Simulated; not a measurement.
# Exchange couplings of RbVF₃

RbVF₃, cubic, space group Pm3̄m (No. 221); a = 4.182 Å. The couplings belong to the antiferromagnetic state, computed with PBEsol+U (a plane-wave cutoff of 420 eV and 4 × 8 × 8 k-points for the magnetic cell of 10 atoms), with U = 3.2 eV on V d; the moments are 2.25 μB on V, counted near the atoms alone. They come from small turns of the moments, whose directions were held while everything else could respond. J is defined by E = −Σ J(ij) e(i)·e(j), with unit vectors along the moments and each pair counted twice, so positive values favour parallel moments.

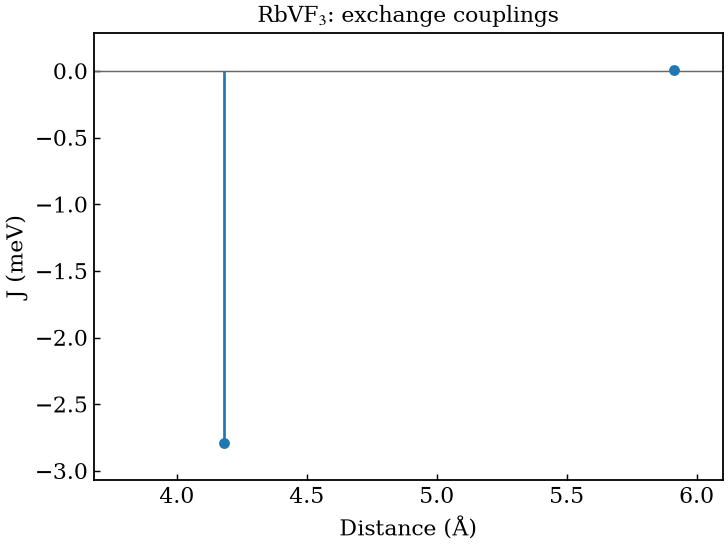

Pairs V–V at 4.18 Å (6 neighbours) have the strongest coupling: −2.79 meV, which favours antiparallel moments. No pair farther apart than 4.18 Å has more than a tenth of the largest coupling. As a check, the couplings were set against total energies of other collinear orders: the costliest of the three lies 32.8 meV a magnetic atom above this state in self-consistent runs, and 33.5 meV by the couplings. Whether the real crystal orders in this way isn't compared here.

What the underlying runs cost (PBEsol+U, spin-polarised, RbVF3, cutoff 420 eV), all on 4 threads of Arm Neoverse V2, shared host:

| run | atoms | k-mesh | wall time |
| --- | --- | --- | --- |
| SCF | 5 | 8×8×8 | 3.7 s |
| SCF | 10 | 8×4×8 | 8.3 s |
| SCF | 10 | 8×8×4 | 8.6 s |
| SCF, exchange couplings and bands, from a saved state | 10 | 4×8×8 | 3.7 min |

Each time is that of one step. Some steps read the files of earlier runs, which need not all be listed here.
